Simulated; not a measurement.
## KBr (Fm-3m):K_i (8-fold void), thermodynamic levels from a 54-atom cell

Aim: at which Fermi levels does K_i (8-fold void) in KBr (Fm-3m) change its charge? The model is a cell of 54 host atoms with 1 K put in.

Program: an electronic-structure code. Level of theory: place-levels on PBEsol runs: charge-transition levels and formation energies with image-charge correction and potential alignment at the atomic sites; PAW set soft_1. Results are calculated unless marked as measured.

## (1) Set-up

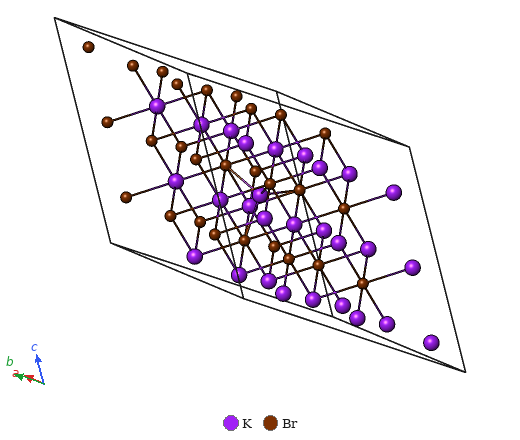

Start, viewed from a free direction; potassium purple, bromine brown. Bonds to atoms that aren't drawn are left out.

The cell holds 55 atoms: 28 K and 27 Br. Its edges and angles: a = 13.895 Å, b = 13.895 Å, c = 13.895 Å, α = 60.0°, β = 60.0°, γ = 60.0°. It derives from KBr (space group Fm-3m). Nearest the centre at fractional (0.083, 0.750, 0.750): K55 at 0.00 Å, Br54 at 2.84 Å, K17 at 2.84 Å, K13 at 2.84 Å, Br12 at 2.84 Å, K5 at 2.84 Å, Br16 at 2.84 Å, K35 at 2.84 Å.

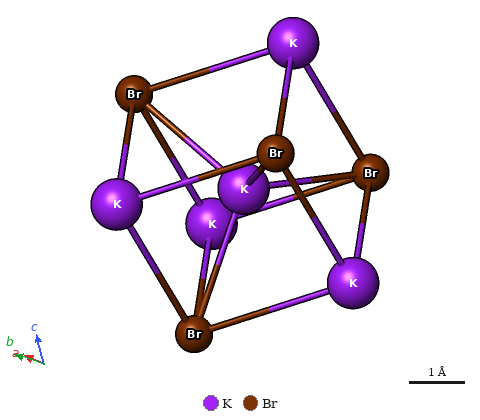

The atoms within 5 Å of the centre.

Known beforehand: the electronic dielectric constant, 2.62, and the static one, 5.31, from a response run on this crystal (DFPT, PBEsol) at that run's own cell.

The cell's shortest repeat is 13.9 Å.

## (2) Charge states

A transition level is the Fermi level at which two charge states cost the same, so each charge needs its own total energy, at its own relaxed structure.

Random displacements of about 0.05 Å break the site symmetry at the start, so that the relaxation can reach a distorted minimum if there is one. Forces are taken at one point at (¼, ¼, ¼). The cell holds 1 electron more than the neutral one, with a uniform background that keeps it neutral on the whole.

The sampling was tested on the host first: at the k-points planned (1x1x1 shifted 0.25 0.25 0.25) its energy lies 0.002 eV an atom from the dense-mesh value, under the bound of 0.02 eV set for this test; that bounds the host's error, not the defect's.

One of the inputs; charge, spin and start change from state to state.

qm1.relax/input.yaml reads:

```yaml
crystal:
  lattice:
    - [0.0, 9.82489774, 9.82489774]
    - [9.82489774, 0.0, 9.82489774]
    - [9.82489774, 9.82489774, 0.0]
  atoms:
    - { symbol: K, position: [0.0, 0.0, 0.0] }
    - { symbol: Br, position: [0.16666667, 0.16666667, 0.16666667] }
    - { symbol: K, position: [0.0, 0.0, 0.33333333] }
[... 1 atom line left out ...]
    - { symbol: K, position: [0.0, 0.0, 0.66666667] }
[... 1 atom line left out ...]
    - { symbol: K, position: [0.0, 0.33333333, 0.0] }
[... 2 atom lines left out ...]
    - { symbol: Br, position: [0.16666667, 0.5, 0.5] }
[... 1 atom line left out ...]
    - { symbol: Br, position: [0.16666667, 0.5, 0.83333333] }
    - { symbol: K, position: [0.0, 0.66666667, 0.0] }
[... 2 atom lines left out ...]
    - { symbol: Br, position: [0.16666667, 0.83333333, 0.5] }
    - { symbol: K, position: [0.0, 0.66666667, 0.66666667] }
    - { symbol: Br, position: [0.16666667, 0.83333333, 0.83333333] }
[... 10 atom lines left out ...]
    - { symbol: K, position: [0.33333333, 0.33333333, 0.66666667] }
[... 5 atom lines left out ...]
    - { symbol: K, position: [0.33333333, 0.66666667, 0.66666667] }
[... 1 atom line left out ...]
    - { symbol: K, position: [0.66666667, 0.0, 0.0] }
[... 2 atom lines left out ...]
    - { symbol: Br, position: [0.83333333, 0.16666667, 0.5] }
    - { symbol: K, position: [0.66666667, 0.0, 0.66666667] }
[... 2 atom lines left out ...]
    - { symbol: Br, position: [0.83333333, 0.5, 0.16666667] }
[... 3 atom lines left out ...]
    - { symbol: Br, position: [0.83333333, 0.5, 0.83333333] }
    - { symbol: K, position: [0.66666667, 0.66666667, 0.0] }
[... 2 atom lines left out ...]
    - { symbol: Br, position: [0.83333333, 0.83333333, 0.5] }
[... 1 atom line left out ...]
    - { symbol: Br, position: [0.83333333, 0.83333333, 0.83333333] }
    - { symbol: K, position: [0.083333, 0.75, 0.75] }
  host:
    repeats: [3, 3, 3]
    atoms:
      - { symbol: K, position: [0.0, 0.0, 0.0] }
      - { symbol: Br, position: [0.5, 0.5, 0.5] }
total_charge: -1
basis:
  ecutwfc: 420
  xc_grid: 2
hamiltonian:
  xc: pbesol
  pseudopotentials: { kind: paw, paw: { folder: soft_1 }, xc_functional: pbe }
kpoints:
  mp_grid: { grid: [1, 1, 1], shift: [0.25, 0.25, 0.25] }
scf:
  occupations: { method: fixed }
  max_iter: 80
output:
  forces: true
  charged_corrections:
    epsilon: 2.62
    static_epsilon: 5.31
    defect_position: [0.083333, 0.75, 0.75]
relax:
  f_tol: 0.02
  max_steps: 80
  random_displacement: { amplitude: 0.05, seed: 921 }
checkpoint:
  write: "../qm1.relax.run"
  compress: false
  write_wavefunctions: true
  write_every: 100000
```

The run is started by

```
dft run input.yaml --threads 8 --pin off --max-ram 15073MiB --backend cpu --events-out ev --progress --plain --runs-dir out
```

Defect states can disperse in a cell of this size, so the energy is taken again at a 2×2×2 shifted mesh, on the relaxed structure.

The run of this state that the levels use, under PBEsol:

qm1.point/input.yaml reads:

```yaml
crystal:
  checkpoint: "../qm1.relax.run"
  host: checkpoint
total_charge: -1
basis:
  ecutwfc: 420
  xc_grid: 2
hamiltonian:
  xc: pbesol
  pseudopotentials: { kind: paw, paw: { folder: soft_1 }, xc_functional: pbe }
kpoints:
  mp_grid: { grid: [2, 2, 2], shift: [0.5, 0.5, 0.5] }
scf:
  occupations: { method: fermi_dirac, width: 0.01 }
  max_iter: 80
output:
  forces: true
  eigenvalues: true
  charged_corrections:
    epsilon: 2.62
    static_epsilon: 5.31
    defect_position: [0.083333, 0.75, 0.75]
  eigenstates: { localisation: true }
  populations: true
  band_densities: [{ bands: [v1, v1] }, { bands: [c1, c1] }]
  write_density: true
  write_potential: true
  volumetric_format: npy
  elf: true
checkpoint:
  read: "../qm1.relax.run"
  write: "../qm1.point.run"
  compress: false
  write_wavefunctions: false
  write_every: 100000
```

Relaxations under PBEsol at one point at (¼, ¼, ¼); times on 8 threads of Intel Xeon Platinum 8259CL at 2.50GHz (Skylake/Cascade Lake), shared host:

```csv
charge,moment (μB),occupations,outcome,steps,largest displacement against the far atoms (Å),time
−1,0,fixed,converged,5,0.46,72 s
0,1,fixed,converged,5,0.45,2.1 min
+1,0,fixed,converged,5,0.46,64 s
```

Single points under PBEsol at a 2×2×2 shifted mesh; times on 8 threads of Intel Xeon Platinum 8259CL at 2.50GHz (Skylake/Cascade Lake), shared host:

```csv
charge,moment (μB),occupations,outcome,time
−1,0,fermi-dirac,converged,1.7 min
0,1,fermi-dirac,converged,3.2 min
+1,0,fermi-dirac,converged,93 s
```

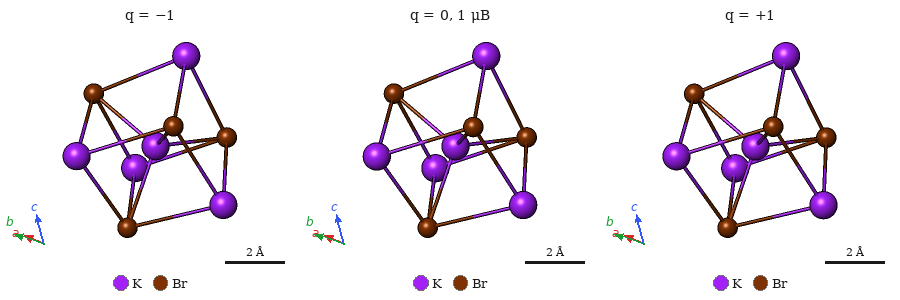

The structures near the centre after relaxation with PBEsol, by charge.

Distances (Å) from K55 to the nearest atoms after relaxation with PBEsol:

```csv
charge,moment (μB),1.,2.,3.,4.,5.,6.
−1,0,Br 2.97,Br 2.97,Br 2.97,Br 2.97,K 3.29,K 3.29
0,1,Br 2.96,Br 2.96,Br 2.96,Br 2.96,K 3.27,K 3.28
+1,0,Br 2.95,Br 2.95,Br 2.95,Br 2.95,K 3.28,K 3.28
```

## (3) Placing the levels, PBEsol

A charged cell interacts with its images and the background, and its potential has another zero than the host's. place-levels removes the first by a point-charge model, screened by the static dielectric constant since the ions have relaxed around the charge, and the second by comparing potentials at atoms far from the defect.

The host is a run of the defect-free crystal in the same cutoffs, grids and k-points, so that basis and sampling errors cancel in part in the differences. The host is run in a cell of 2 atoms on a matching mesh. Its band edges are searched through the zone by a band path, so the gap is smaller than, or equal to, that on the mesh. Chemical potentials are energies per atom of K (bcc), run with the same functional and cutoff.

levels.point.yaml reads:

```yaml
host:
  run: host.point.run
states: [qm1.point.run, q0_M1.point.run, qp1.point.run]
geometry_from:
  qm1.point.run: qm1.relax.run
  q0_M1.point.run: q0_M1.relax.run
  qp1.point.run: qp1.relax.run
chemical_potentials:
  K:
    energy: -1516.030681
    dataset: <sha256 of the dataset>
epsilon: 2.62
static_epsilon: 5.31
vertical:
  - { from: qm1.point.run, to: qm1.point_neutral.run }
  - { from: qp1.point.run, to: qp1.point_neutral.run }
```

The run is started by

```
dft place-levels levels.point.yaml -- --threads 8 --pin off --max-ram 15073MiB
```

Numbers of over 12 decimals in the logs are rounded to 6 here.

The log of the run:

```text
[... repeated set-up lines and file paths are left out, and long positions are rounded to six places ...]
(+1/0) 4.379 eV above the valence edge (+4.437 eV without the band-filling correction), in the conduction band
(0/-1) 4.394 eV above the valence edge (+4.898 eV without the band-filling correction), in the conduction band
formation energy of charge +1: -2.326 eV with the Fermi level at the valence edge
formation energy of charge 0: +2.054 eV with the Fermi level at the valence edge
formation energy of charge -1: +6.448 eV with the Fermi level at the valence edge
vertical -1 to 0: no energy, since no alignment is typed
  the change from vertical[0].from (qm1.point.run) to vertical[0].to (qm1.point_neutral.run): by its potential at epsilon 2.62 it stands at 0.047 0.712 0.714, with an rms radius of about 6.6 Å (3.8 3.8 3.8 Å across the planes of the cell's vectors); [...]
vertical +1 to 0: no energy, since no alignment is typed
  the change from vertical[1].from (qp1.point.run) to vertical[1].to (qp1.point_neutral.run): by its potential at epsilon 2.62 it stands at 0.057 0.722 0.723, with an rms radius of about 6.1 Å (3.5 3.5 3.5 Å across the planes of the cell's vectors); [...]
  edges by pbesol, gap 4.338 eV; the host is sampled to repeats of 27.79 Å
  the defect's cells are sampled to repeats of 27.79 Å, like sampling
  charge +1: -116431.4351 eV with its correction of +0.475 eV, at epsilon 5.31, aligned at sites: +0.1590 eV, mean over 22 atomic sites at or beyond 6.95 Å from the defect at [0.0833, 0.7500, 0.7500], with +0.000000 for the charge's moments and without [...]
  charge 0: +0.000 eV for its dipole among its images, +0.000 omitted
  charge -1: -116419.8126 eV with its correction of +0.007 eV, at epsilon 5.31, aligned at sites: +0.3092 eV, mean over 22 atomic sites at or beyond 6.95 Å from the defect at [0.0833, 0.7500, 0.7500], with +0.000000 for the charge's moments and without [...]
  of states[2] (qp1.point.run): it parts from the run at its places by a charge that spreads by about 3.5 Å along one vector (2 Å or more is wide), by its potential at epsilon 2.62, taken for that of held ions (one typed too small widens it), where the cell [...]
  of states[1] (q0_M1.point.run): a band-filling correction moves a carrier to the host's band edge, which changes its energy by -0.057 eV; its displacements don't fall off away from the defect: farther atoms stand 0.037 Å off the host's places. [...]
  of states[0] (qm1.point.run): how wide its charge is, is not read beside other atoms or cores, and a band state would take no correction. [...]
  of vertical[0].from (qm1.point.run): its displacements don't fall off away from the defect: farther atoms stand 0.043 Å off the host's places. [...]
  of vertical[0].to (qm1.point_neutral.run): its displacements don't fall off away from the defect: farther atoms stand 0.043 Å off the host's places. [...]
  of vertical[1].from (qp1.point.run): its displacements don't fall off away from the defect: farther atoms stand 0.038 Å off the host's places. [...]
  of vertical[1].to (qp1.point_neutral.run): its displacements don't fall off away from the defect: farther atoms stand 0.038 Å off the host's places. [...]
```

The job ended after 0.53 s (8 threads of Intel Xeon Platinum 8259CL at 2.50GHz (Skylake/Cascade Lake), shared host).

Levels between the charges placed, in eV above the valence top:

```csv
,gap (eV),(+1/0),(0/−1)
PBEsol,4.34,4.38,4.39
```

Corrections by state:

```csv
charge,moment (μB),image terms and alignment (eV),band filling (eV),ε used,"over the lowest of its charge, as the program ranks them, band filling apart (eV)"
+1,0.0,0.475,-,5.31,0.000
0,1.0,0.000,-0.057,-,0.000
−1,0.0,0.007,-0.562,5.31,0.000
```

The charged structures listed were also run neutral, and place-levels reads from each pair, by the potential or the spins, how wide the charge is by which they differ; that can be the carrier of either run.

```csv
charge,rms radius (Å),spread where it is widest against the cell (Å),wide from (Å),reading
+1,6.1,3.54,1.96,wide
−1,6.6,3.84,1.96,wide
```

The neutral runs of these pairs need not share the spin of the lowest neutral state, and very wide values only mean spread over the cell.

From the program's caveats on the states, each cut to its opening words:

- charge +1: it parts from the run at its places by a charge that spreads by about 3.5 Å along one vector (2 Å or more is wide), by its potential at epsilon 2.62, taken for [...]
- charge +1: its displacements don't fall off away from the defect: farther atoms stand 0.038 Å off the host's places
- charge 0 (1 μB): a band-filling correction moves a carrier to the host's band edge, which changes its energy by -0.057 eV
- charge 0 (1 μB): its displacements don't fall off away from the defect: farther atoms stand 0.037 Å off the host's places
- charge 0 (1 μB): its moments are held at its close (magnetization.spin_locking), by a field of 0.170 eV a Bohr magneton, and its energy and levels are of the state that this [...]
- charge −1: how wide its charge is, is not read beside other atoms or cores, and a band state would take no correction
- charge −1: a band-filling correction moves a carrier to the host's band edge, which changes its energy by -0.562 eV
- charge −1: its alignment with the host at atomic sites is doubtful: the mean over the far sites moves by -0.0657 eV from their farther parts to their nearer, more than [...]
- charge −1: its displacements don't fall off away from the defect: farther atoms stand 0.043 Å off the host's places

Chemical potentials of the elements' reference phases, run alike. Formation energies (elemental references), with the Fermi level at the valence top and at the conduction bottom (gap 4.34 eV):

```csv
charge,at valence top (eV),at conduction bottom (eV),correction included (eV)
+1,-2.33,2.01,0.48
0,2.05,2.05,-0.06
−1,6.45,2.11,-0.55
```

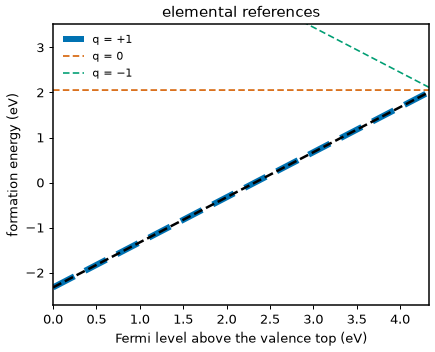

Formation energy against Fermi level; the thick line follows the lowest charge state.

The charge transition levels (eV, zero at the valence-band top of the host):

```csv
,conduction bottom,valence top
K_i (8-fold void),4.34,0.00
```

```csv
,level,energy (eV)
K_i (8-fold void),(+1/0),4.38
K_i (8-fold void),(0/−1),4.39
```

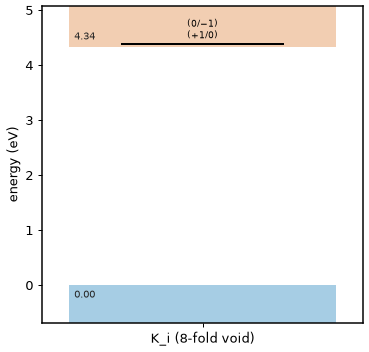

Charge transition levels. Shaded: valence and conduction bands.

## (4) The same at the relaxations' own k-points

The relaxations' own energies give the levels at their sampling, for comparison.

levels.relax_mesh.yaml reads:

```yaml
host:
  run: host.relax.run
states: [qm1.relax.run, q0_M1.relax.run, qp1.relax.run]
chemical_potentials:
  K:
    energy: -1516.030681
    dataset: <sha256 of the dataset>
```

The run is started by

```
dft place-levels levels.relax_mesh.yaml -- --threads 8 --pin off --max-ram 15073MiB
```

The log of the run:

```text
(+1/0) 4.130 eV above the valence edge, 0.206 eV under the conduction edge
[...]
formation energy of charge +1: -2.327 eV with the Fermi level at the valence edge
formation energy of charge 0: +1.803 eV with the Fermi level at the valence edge
formation energy of charge -1: +6.185 eV with the Fermi level at the valence edge
  edges by pbesol, gap 4.336 eV; the host is sampled to repeats of 13.89 Å
[... the lines on each state left out ...]
```

Wall time 0.19 s (8 threads).

Levels between neighbouring charges, in eV above the valence top:

```csv
,gap (eV),(+1/0),(0/−1)
"one point at (¼, ¼, ¼)",4.34,4.13,4.38
a 2×2×2 shifted mesh,4.34,4.38,4.39
```

Going from one point at (¼, ¼, ¼) to a 2×2×2 shifted mesh moves formation energies against the elements by up to 0.26 eV; band-filling terms, which differ between samplings, are in these energies.

## (5) Results

| Item | Value |
| --- | --- |
| gap of the host | 4.34 eV (PBEsol) |
| level (plus 1/0) | 4.38 eV above the valence top, past the conduction bottom (4.44 eV above the valence top without the band-filling term) |
| level (0/minus 1) | 4.39 eV above the valence top, past the conduction bottom (4.90 eV above the valence top without the band-filling term) |
| lowest of the charges placed, just above the valence top (0.02 eV) | +1 |
| lowest of the charges placed, just below the conduction bottom (0.02 eV) | +1 |
| lowest formation energy at mid-gap of the charges run, elemental references | -0.16 eV |

What this shows: Of the charges placed (−1, 0 and +1), +1 is the lowest from 0.02 eV above the valence top to 0.02 eV below the conduction bottom, a gap of 4.34 eV. Charges above +1 were not placed, so these runs say nothing of levels that involve them. States placed: +1 at 0 μB; 0 at 1 μB; −1 at 0 μB. Other spin states or structures, where not listed, weren't placed. The program finds carriers beyond a band edge of the host and adds a band-filling term at charge −1 (-0.56 eV) and 0 (-0.06 eV); steps to such a charge show no bound level, and a defect level inside a band would be read the same way. Going from one point at (¼, ¼, ¼) to a 2×2×2 shifted mesh moves formation energies against the elements by up to 0.26 eV; band-filling terms, which differ between samplings, are in these energies. The program doubts the alignment of potentials for at least one state, a sign that the cell is small. What this leaves open: PBEsol makes the gap too small and tends to spread out bound carriers.

[Logs are printed without paths, hosts, clocks, repeated set-up lines and the standing remarks that a program may print on its own settings, such as how far it seeks lower states.]

[Hosts, paths, dates, database ids (printed as entryN), source tags and the programs' standing remarks are cut or masked in the printed files.]

[Where a table of states has a column of steps, it counts the stored structures, which are thinned; the runs took as many ionic steps or more.]

[A defect's name tells the site on which it was built; relaxed atoms can leave that site.]

[For some hosts the program warned that the k-mesh of the response run may be too coarse for force constants and the static dielectric constant; such warnings are not shown here.]
